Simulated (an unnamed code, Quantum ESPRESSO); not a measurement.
# RbCdF3 (Pm-3m): modes at Γ and the response to a field, part 3 of 3

Which modes does RbCdF3 (Pm-3m) have at the zone centre?

Quantum ESPRESSO 7.5; DFT LDA, scalar-relativistic, plane waves, GBRV ultrasoft pseudopotentials.

So far, mean static dielectric tensor (ions relaxed, fixed cell): step 6 (zone-centre analysis) 19.8. The relaxed cell has a = 4.336 Å (conventional setting).

### Step 8. Sum rules set otherwise (asr no)

Without the rule the raw error of the acoustic modes shows.

The input, dynmat.in:

```
 &input
    fildyn='g.dyn',
    asr='no',
    fileig='dynmat.eig',
    lperm=.true.,
 /
```

The run is started by

```bash
$ dynmat.x -in dynmat.in > dynmat.out
```

Output:

```text
[banner, memory and clock lines left out]
Program DYNMAT v.7.5

     Reading Dynamical Matrix from file g.dyn
     ...Force constants read
     ...epsilon and Z* read
     A direction for q was not specified:TO-LO splitting will be absent

     Polarizability (A^3 units)
     multiply by 0.662818 for Clausius-Mossotti correction
         9.902917    0.000000    0.000000
         0.000000    9.902917    0.000000
         0.000000    0.000000    9.902917

     IR activities are in (D/A)^2/amu units

# mode   [cm-1]    [THz]      IR
    1     -8.81   -0.2642    0.0005
    2     -8.81   -0.2642    0.0005
    3     -8.81   -0.2642    0.0005
    4     55.41    1.6612    1.6390
    5     55.41    1.6612    1.6390
    6     55.41    1.6612    1.6390
    7     55.62    1.6673    0.0000
    8     55.62    1.6673    0.0000
    9     55.62    1.6673    0.0000
   10    112.66    3.3774    1.6698
   11    112.66    3.3774    1.6698
   12    112.66    3.3774    1.6698
   13    456.23   13.6776    3.9624
   14    456.23   13.6776    3.9624
   15    456.23   13.6776    3.9624

Electronic dielectric permittivity tensor (relative, adimensional)
         2.526127    0.000000    0.000000
         0.000000    2.526127    0.000000
         0.000000    0.000000    2.526127

 ... with zone-center polar mode contributions
        20.427687    0.000000    0.000000
         0.000000   20.427687   -0.000000
         0.000000   -0.000000   20.427687

[end of the log left out, with the tail of the file of modes that dynmat.x writes under the same name]
```

Hardware: 1 thread of Intel Xeon Platinum 8488C (Sapphire Rapids), shared host.

This step gave:

```yaml
highest_optical_zone_centre_mode_no_lo_to_term: 456.2 cm⁻¹
lowest_optical_zone_centre_mode: 55.41 cm⁻¹
mean_static_dielectric_constant: 20.43
```

Zone-centre frequencies as printed; negative means imaginary. Modes:

| mode | frequency (cm⁻¹) |
| --- | --- |
| 1 | -8.81 |
| 2 | -8.81 |
| 3 | -8.81 |
| 4 | 55.41 |
| 5 | 55.41 |
| 6 | 55.41 |
| 7 | 55.62 |
| 8 | 55.62 |
| 9 | 55.62 |
| 10 | 112.7 |
| 11 | 112.7 |
| 12 | 112.7 |
| 13 | 456.2 |
| 14 | 456.2 |
| 15 | 456.2 |

Against the first rule no mode moves by more than 8.9 cm⁻¹.

### Step 9. The LO-TO splitting (1 0 0)

A longitudinal polar mode sets up a macroscopic field that stiffens it; the term hangs on the direction from which q goes to zero.

The input, dynmat.in:

```
 &input
    fildyn='g.dyn',
    asr='simple',
    fileig='dynmat.eig',
    q(1)=1.0,
    q(2)=0.0,
    q(3)=0.0,
 /
```

The run is started by

```bash
$ dynmat.x -in dynmat.in > dynmat.out
```

Output:

```text
[banner, memory and clock lines left out]
Program DYNMAT v.7.5

     Reading Dynamical Matrix from file g.dyn
     ...Force constants read
     ...epsilon and Z* read

     Polarizability (A^3 units)
     multiply by 0.662818 for Clausius-Mossotti correction
         9.902917    0.000000    0.000000
         0.000000    9.902917    0.000000
         0.000000    0.000000    9.902917

     IR activities are in (D/A)^2/amu units

# mode   [cm-1]    [THz]      IR
    1     -0.00   -0.0000    0.0000
    2      0.00    0.0000    0.0000
    3      0.00    0.0000    0.0000
    4     56.32    1.6883    1.6160
    5     56.32    1.6883    1.6160
    6     57.63    1.7276    0.0000
    7     57.63    1.7276    0.0000
    8     57.63    1.7276    0.0000
    9     84.22    2.5248    0.0595
   10    113.28    3.3961    1.6982
   11    113.28    3.3961    1.6982
   12    191.38    5.7375    2.0377
   13    456.44   13.6838    3.9647
   14    456.44   13.6838    3.9647
   15    505.95   15.1681    5.1817

[end of the log left out, with the tail of the file of modes that dynmat.x writes under the same name]
```

Numbers from this step:

| Property | Result |
| --- | --- |
| highest mode moved by the LO-TO term | 505.9 cm⁻¹ |

Zone-centre frequencies as printed; negative means imaginary. Modes:

| mode | frequency (cm⁻¹) |
| --- | --- |
| 1 | 0 |
| 2 | 0 |
| 3 | 0 |
| 4 | 56.32 |
| 5 | 56.32 |
| 6 | 57.63 |
| 7 | 57.63 |
| 8 | 57.63 |
| 9 | 84.22 |
| 10 | 113.3 |
| 11 | 113.3 |
| 12 | 191.4 |
| 13 | 456.4 |
| 14 | 456.4 |
| 15 | 505.9 |

The field moves 3 modes; the highest of them now lies at 506 cm⁻¹, where the highest that moved away lay at 456.

### Step 10. The same in the unnamed code

The same cell goes through another code, with its own cutoff. The potentials differ. Its k mesh is centred on Γ.

This step: DFT LDA, scalar-relativistic, plane waves, PseudoDojo norm-conserving pseudopotentials (unnamed code).

The input, input.yaml:

```yaml
crystal:
  lattice:
    - [4.33638157, 0.0, 0.0]
    - [0.0, 4.33638157, 0.0]
    - [0.0, 0.0, 4.33638157]
  atoms:
    - { symbol: Rb, position: [0.0, 0.0, 0.0] }
    - { symbol: Cd, position: [0.5, 0.5, 0.5] }
    - { symbol: F, position: [0.0, 0.5, 0.5] }
    - { symbol: F, position: [0.5, 0.0, 0.5] }
    - { symbol: F, position: [0.5, 0.5, 0.0] }
kpoints:
  mp_grid: { grid: [4, 4, 4] }
hamiltonian:
  xc: lda
  pseudopotentials: { kind: nc, accuracy: standard }
scf:
  occupations: { method: fixed }
output:
  eigenvalues: true
phonons:
  method: dfpt
  dielectric: true
  rigid_motions: translations
```

The run is started by

```bash
$ dft run input.yaml --threads 4 --pin off --max-ram 8192MiB --backend cpu --events-out ev --progress --plain --runs-dir out
```

Output:

```text
Engine: dft, x86_64-unknown-linux-gnu
Pseudopotentials: kind: nc
Pseudopotential: Rb, nc, valence charge 9, recommended cutoff 571.439111 eV (normal), Rb.nc.paw (PseudoDojo's, or run here from an input of PseudoDojo's; its table is named by hamiltonian.pseudopotentials.accuracy)
Pseudopotential: Cd, nc, valence charge 20, recommended cutoff 1387.780699 eV (normal), Cd.nc.paw (PseudoDojo's, or run here from an input of PseudoDojo's; its table is named by hamiltonian.pseudopotentials.accuracy)
Pseudopotential: F, nc, valence charge 7, recommended cutoff 1142.878222 eV (normal), F.nc.paw (PseudoDojo's, or run here from an input of PseudoDojo's; its table is named by hamiltonian.pseudopotentials.accuracy)
Functional definition: SPW92
  exchange = slater_x
  correlation = pw_c
Crystal: 5 atoms, lattice volume = 81.542 Å³
Basis set: ecut = 1387.780699 eV, 9627 PW (Γ), exchange–correlation on 108×108×108 points (8 copies of the dense FFT grid, shifted against one another)
Bands: 30, of which v1, the nominal top of the filled ones, is band 25 counted from 1 (24 counted from 0)
Symmetry: 48 space group operations
k-points: 30 of 64 (irreducible under 2 space group operations, time reversal used)
Non-local potential: Rb, projectors of the file, l = 0: 2, l = 1: 2, l = 2: 2
Non-local potential: Cd, projectors of the file, l = 0: 2, l = 1: 2, l = 2: 2
Non-local potential: F, projectors of the file, l = 0: 2, l = 1: 2, l = 2: 1
Initial density: superposition of atomic densities (chi_scale 0.1, normalization cell, long waves kept (reshape's long-wave potential 0.00 eV rms))
Initial wavefunctions: pseudopotential atomic-orbital guess
Functional: x = slater, c = lda
SCF iter   1: F=—  HF=-7528.342030 eV  |F-HF|=—  |Δ(HF+E_count)|=         —  Δρ=2.12e-1  dr2=2.95e1  ethr=3.10e-3  ⟨swp⟩=5.1  Hψ=3919  notcnv=0  defer=66
preconditioner: auto → Resta (q_TF=auto, 2.515 Å⁻¹)  ε∞=4.0  [insulator: Δε(μ)=1.086 eV  Ē_g=14.998 eV  n_scr=26 (ndim 8)  ℏωp=26.0 eV  f_vac=0.028  ε∞_Penn≈4.0]
SCF iter   2: F=—  HF=-7519.691721 eV  |F-HF|=—  |Δ(HF+E_count)|=    8.65e0  Δρ=5.65e-2  dr2=1.67e0  ethr=3.10e-3  ⟨swp⟩=4.6  Hψ=2656  notcnv=0  defer=78
SCF iter   3: F=—  HF=-7519.134472 eV  |F-HF|=—  |Δ(HF+E_count)|=   5.57e-1  Δρ=2.12e-2  dr2=3.75e-1  ethr=3.10e-3  ⟨swp⟩=3.0  Hψ=1805  notcnv=0  defer=83
SCF iter   4: F=—  HF=-7518.990396 eV  |F-HF|=—  |Δ(HF+E_count)|=   1.44e-1  Δρ=1.03e-2  dr2=1.03e-1  ethr=7.51e-4  ⟨swp⟩=2.6  Hψ=1618  notcnv=0  defer=83
SCF iter   5: F=—  HF=-7518.947644 eV  |F-HF|=—  |Δ(HF+E_count)|=   4.28e-2  Δρ=2.08e-3  dr2=5.35e-3  ethr=2.06e-4  ⟨swp⟩=2.7  Hψ=1774  notcnv=0  defer=83
SCF iter   6: F=—  HF=-7518.945875 eV  |F-HF|=—  |Δ(HF+E_count)|=   1.77e-3  Δρ=6.06e-4  dr2=2.00e-4  ethr=1.07e-5  ⟨swp⟩=2.7  Hψ=1720  notcnv=0  defer=84
SCF iter   7: F=—  HF=-7518.945791 eV  |F-HF|=—  |Δ(HF+E_count)|=   8.40e-5  Δρ=5.30e-5  dr2=3.83e-6  ethr=4.01e-7  ⟨swp⟩=2.0  Hψ=1460  notcnv=0  defer=83
SCF iter   8: F=—  HF=-7518.946192 eV  |F-HF|=—  |Δ(HF+E_count)|=   4.01e-4  Δρ=2.43e-5  dr2=3.21e-7  ethr=7.65e-9  ⟨swp⟩=2.5  Hψ=1594  notcnv=0  defer=73
SCF iter   9: F=—  HF=-7518.946192 eV  |F-HF|=—  |Δ(HF+E_count)|=   7.85e-8  Δρ=2.25e-6  dr2=4.41e-9  ethr=6.42e-10  ⟨swp⟩=2.1  Hψ=1500  notcnv=0  defer=74
SCF iter  10: F=—  HF=-7518.946192 eV  |F-HF|=—  |Δ(HF+E_count)|=   1.02e-9  Δρ=8.42e-7  dr2=2.27e-10  ethr=8.83e-12  ⟨swp⟩=2.1  Hψ=1534  notcnv=0  defer=74
SCF iter  11: F=-7518.946192 eV  HF=-7518.946192 eV  |F-HF|=5.46e-12  |Δ(HF+E_count)|=  2.64e-11  Δρ=7.10e-8  dr2=4.10e-12  ethr=1.00e-12  ⟨swp⟩=14.8  Hψ=6970  notcnv=0
SCF 1 converged in 11 iterations: F = -7518.946192 eV  dr2 = 4.10e-12
DFPT response loops at Γ: preconditioner auto → none (the input reference at scf.mixing.eps_inf says where Resta's filter doesn't serve); β = 0.50; Broyden in place of MSR1
── the response to a field inside a basis, on 4×4×4 k-points: an SCF that follows is theirs, and a resumed run solves both again ──
Bands: 26, of which v1, the nominal top of the filled ones, is band 25 counted from 1 (24 counted from 0)
k-points: 4 of 64
Initial density: handed on by an earlier stage of this run
Initial wavefunctions: pseudopotential atomic-orbital guess (no wavefunctions were taken with the density)
Eigensolver: Dense (4 Hₖ)
SCF iter   1: F=—  HF=-7518.921673 eV  |F-HF|=—  |Δ(HF+E_count)|=         —  Δρ=3.35e-4  dr2=7.46e-6  ethr=1.00e-1
preconditioner: auto → Resta (q_TF=auto, 2.515 Å⁻¹)  ε∞=5.1  [insulator: Δε(μ)=4.135 eV  Ē_g=13.153 eV  n_scr=26 (ndim 8)  ℏωp=26.6 eV  f_vac=0.070  ε∞_Penn≈5.1]
SCF iter   2: F=—  HF=-7518.921679 eV  |F-HF|=—  |Δ(HF+E_count)|=   5.78e-6  Δρ=1.71e-4  dr2=1.98e-6  ethr=1.49e-8
SCF iter   3: F=—  HF=-7518.921681 eV  |F-HF|=—  |Δ(HF+E_count)|=   2.35e-6  Δρ=2.52e-5  dr2=1.76e-7  ethr=3.97e-9
SCF iter   4: F=-7518.921681 eV  HF=-7518.921681 eV  |F-HF|=1.20e-9  |Δ(HF+E_count)|=   2.05e-8  Δρ=3.61e-6  dr2=5.26e-9  ethr=3.52e-10
SCF 1 converged in 4 iterations: F = -7518.921681 eV  dr2 = 5.26e-9
DFPT response loops at Γ: mixed as the last ones told, above
SCF converged after 11 iterations
Free energy (F): -7518.946192 eV
Harris-Foulkes:  -7518.946192 eV  (|F-HF|=5.46e-12)
Internal energy: -7518.946192 eV  (E = F + TS)
E sigma→0 (E₀):  -7518.946192 eV
Fermi energy:    4.969527 eV
--- Per-component energies (eV) ---
  E_band       = -623.865427
  E_kinetic    = 3194.907420
  E_local      = -7654.637378  (includes V_loc(G=0)·N_el)
  E_nonlocal   = -151.721080
  E_hartree    = 2603.461989
  E_xc         = -1289.473843
  E_vxc        = -1219.338332  (∫ρ·V_xc dr)
  E_ewald      = -4221.483300
  E_smearing   = -0.000000  (= −TS)
  E_closure    = -0.000000  (closes the sum)
  Σ components = -7518.946192   (vs F -7518.946192, Δ=0.00e0)
--- Band table (eV; the first three rows and the last of 30) ---
  k-point 0: bands = [... 21 lower, 2.9013, 3.0685, 3.0685, 3.0685, 7.9452, 12.6763, 12.6763, 13.8448, ... 1 higher]
  k-point 1: bands = [... 21 lower, 2.9145, 2.9720, 3.1207, 3.1207, 9.0061, 12.8624, 13.1001, 14.3218, ... 1 higher]
  k-point 2: bands = [... 21 lower, 2.8830, 3.1872, 3.2248, 3.2248, 10.6858, 11.9060, 13.5722, 14.9403, ... 1 higher]
  k-point 29: bands = [... 21 lower, 3.3603, 3.3603, 4.9695, 4.9695, 12.2724, 12.2724, 12.2724, 13.7649, ... 1 higher]
--- Phonons (Γ-DFPT): 4 representative perturbations + reference, on 30 of 64 k-points (Σ response iterations 13) ---
  k mesh reduced under 2 symmetry operations, with k and −k counted as one. Each operation leaves every solved perturbation unchanged. A smaller set is not considered because the run solves the response to a homogeneous field
  ASR residual: 1.476e-4 → 0.000e0 eV/Å²; symmetrization residual: 1.133e-5 eV/Å²
  ASR residual per site (eV/Å²): 1.38e-5 1.48e-4 5.86e-6 5.86e-6 5.86e-6
  Γ frequencies (cm⁻¹): 0.00 0.00 0.00 57.03 57.03 57.03 65.27 65.27 65.27 117.22 117.22 117.22 446.62 446.62 446.62
  ε∞ (high-frequency dielectric tensor):
        2.521011     0.000000     0.000000
        0.000000     2.521011     0.000000
        0.000000     0.000000     2.521011
  ε⁰ (static dielectric tensor: ions relaxed, cell fixed):
       18.819910     0.000000    -0.000000
        0.000000    18.819910     0.000000
       -0.000000     0.000000    18.819910
  ε⁰ − ε∞ (ionic part):
       16.298899     0.000000    -0.000000
        0.000000    16.298899     0.000000
       -0.000000     0.000000    16.298899
  softest optical mode at Γ: 57.03 cm⁻¹; the repairs (sum rule, projections) moved no ω² at Γ by more than (1.67 cm⁻¹)²
  Born effective charges Z* (e; rows j = field, columns β = displacement):
    site 0:
         1.24627    0.00000   -0.00000
        -0.00000    1.24627    0.00000
         0.00000    0.00000    1.24627
    site 1:
         2.35148    0.00000   -0.00000
        -0.00000    2.35148    0.00000
         0.00000    0.00000    2.35148
    site 2:
        -1.75314   -0.00000   -0.00000
        -0.00000   -0.92231    0.00000
        -0.00000    0.00000   -0.92231
    site 3:
        -0.92231   -0.00000    0.00000
         0.00000   -1.75314    0.00000
         0.00000    0.00000   -0.92231
    site 4:
        -0.92231    0.00000   -0.00000
         0.00000   -0.92231    0.00000
         0.00000    0.00000   -1.75314
  Z* charge neutrality: 1.437e-3 e pre-enforcement
  solved inside a basis spanned on kpoints, on 4×4×4 k-points, its susceptibility summed on 8×8×8: ε∞ is read to err by 4.7e-3, Z* by 2.3e-2 e (field_mesh: kpoints solves on kpoints); Z* is corrected for what the basis lacks
  optical modes at Γ without the LO–TO term, one row a degenerate level:
      ω (cm⁻¹)  modes    IR ((D/Å)²/amu)
         57.03      3             4.5945
         65.27      3             0.0000
        117.22      3             5.4505
        446.62      3            12.0121
  optical modes at Γ + LO–TO along q̂ = [1.0000, 0.0000, 0.0000]:
      ω (cm⁻¹)  modes    IR ((D/Å)²/amu)
         57.03      2             3.0630
         65.27      3             0.0000
         84.56      1             0.0651
        117.22      2             3.6337
        193.70      1             1.9889
        446.62      2             8.0081
        498.08      1             5.2983
  optical modes at Γ + LO–TO along q̂ = [0.0000, 1.0000, 0.0000]:
      ω (cm⁻¹)  modes    IR ((D/Å)²/amu)
         57.03      2             3.0630
         65.27      3             0.0000
         84.56      1             0.0651
        117.22      2             3.6337
        193.70      1             1.9889
        446.62      2             8.0081
        498.08      1             5.2983
  optical modes at Γ + LO–TO along q̂ = [0.0000, 0.0000, 1.0000]:
      ω (cm⁻¹)  modes    IR ((D/Å)²/amu)
         57.03      2             3.0630
         65.27      3             0.0000
         84.56      1             0.0651
        117.22      2             3.6337
        193.70      1             1.9889
        446.62      2             8.0081
        498.08      1             5.2983
```

Wall time 63 s (4 threads); peak memory 2 GiB; 3.8 min of CPU time.

Read from the output:

```yaml
gap_on_the_k_mesh: 2.976 eV
sum_rule_residual_before_enforcement: 1.48e-4 eV/Å²
miss_of_the_charge_sum_rule: 0.001437 e
estimated_error_of_the_dielectric_tensor: 0.004699
estimated_error_of_the_born_charges: 0.02268 e
highest_optical_zone_centre_mode_no_lo_to_term: 446.6 cm⁻¹
lowest_optical_zone_centre_mode: 57.03 cm⁻¹
mean_high_frequency_dielectric_constant: 2.521
largest_born_charge_in_size_third_of_the_trace: 2.352 e
mean_static_dielectric_constant: 18.82
highest_mode_moved_by_the_lo_to_term: 498.1 cm⁻¹
```

Transverse modes. Lines of the infrared spectrum (strongest = 100):

| position (cm⁻¹) | label | IR intensity ((D/Å)²/amu), degenerate modes summed, relative |
| --- | --- | --- |
| 57 | T1u | 38 |
| 65 | T2u | 0.0 |
| 117 | T1u | 45 |
| 447 | T1u | 100 |

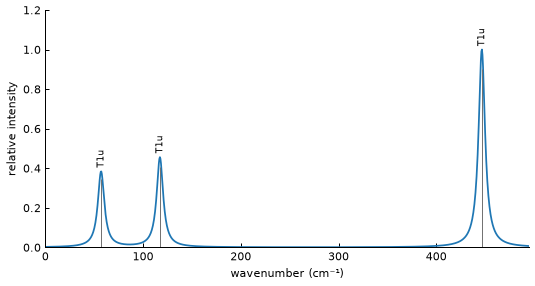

The infrared spectrum, broadened with Lorentzians of width 8 cm⁻¹; bars mark the lines.

### Step 11. The two compared: QE GBRV and the unnamed code, PseudoDojo

Numbers from this step:

```yaml
root_mean_square_difference: 6.54 cm⁻¹
largest_difference: 9.82 cm⁻¹
```

The 12 of 12 modes that differ most. Frequencies side by side:

| q (reciprocal lattice) | mode | QE GBRV (cm⁻¹) | unnamed code, PseudoDojo (cm⁻¹) |
| --- | --- | --- | --- |
| 0 0 0 | 4 | 56.32 | 57.03 |
| 0 0 0 | 5 | 56.32 | 57.03 |
| 0 0 0 | 6 | 56.32 | 57.03 |
| 0 0 0 | 7 | 57.63 | 65.27 |
| 0 0 0 | 8 | 57.63 | 65.27 |
| 0 0 0 | 9 | 57.63 | 65.27 |
| 0 0 0 | 10 | 113.3 | 117.2 |
| 0 0 0 | 11 | 113.3 | 117.2 |
| 0 0 0 | 12 | 113.3 | 117.2 |
| 0 0 0 | 13 | 456.4 | 446.6 |
| 0 0 0 | 14 | 456.4 | 446.6 |
| 0 0 0 | 15 | 456.4 | 446.6 |

The two runs side by side. Further quantities:

| quantity | QE GBRV | unnamed code, PseudoDojo |
| --- | --- | --- |
| mean ε∞ | 2.526 | 2.521 |
| largest Born charge in size (e; the first before, the second after the charge sum rule) | 2.344 | 2.352 |

At the zone centre the largest difference (acoustic modes at Γ apart) is 2 % of the highest mode.

### Step 12. Summary of results

| Property | Result |
| --- | --- |
| space group after relaxation | Pm-3m |
| volume per atom | 16.3 Å³ |
| gap on the k-mesh | 2.86 eV |
| highest optical zone-centre mode (no LO-TO term) | 456.4 cm⁻¹ |
| lowest optical zone-centre mode | 56.3 cm⁻¹ |
| highest mode moved by the LO-TO term | 505.9 cm⁻¹ |
| mean high-frequency dielectric constant | 2.53 |
| largest Born charge in size (third of the trace) | 2.34 e |
| mean static dielectric constant | 19.8 |
| imaginary optical modes at the zone centre (no q mesh in this session) | none |
| largest difference from the unnamed code, PseudoDojo | 9.82 cm⁻¹ |

What this shows: At the LDA level the optical modes of RbCdF3 (Pm-3m) at the zone centre (no LO-TO term) run from 56 to 456 cm⁻¹. Along the directions run, the highest mode that the macroscopic field moves lies at 506 cm⁻¹. Lattice motion raises the mean dielectric constant from 2.526 to 19.81. Of the 12 optical modes, 9 are infrared active alone and 3 are silent. QE GBRV and the unnamed code, PseudoDojo differ by 6.5 cm⁻¹ in the root mean square and by 9.8 cm⁻¹ at most, 2.2 % of the highest mode compared (acoustic modes at Γ left out); the two use different potentials, and the cell was not relaxed for the second set. These are harmonic frequencies at zero temperature: anharmonic shifts and linewidths and thermal expansion are left out. The LDA runs differ in the fit of the correlation energy, Perdew-Zunger in some and Perdew-Wang in others. The structure comes from a database and need not be the phase that is stable at ambient conditions.

[Host names and launcher messages were left out of these logs when they were recorded.]

[Logs are printed without paths, hosts, clocks, repeated set-up lines and the standing remarks that a program may print on its own settings, such as how far it seeks lower states.]

[Hosts, paths, dates, database ids (printed as entryN), source tags and the programs' standing remarks are cut or masked in the printed files.]
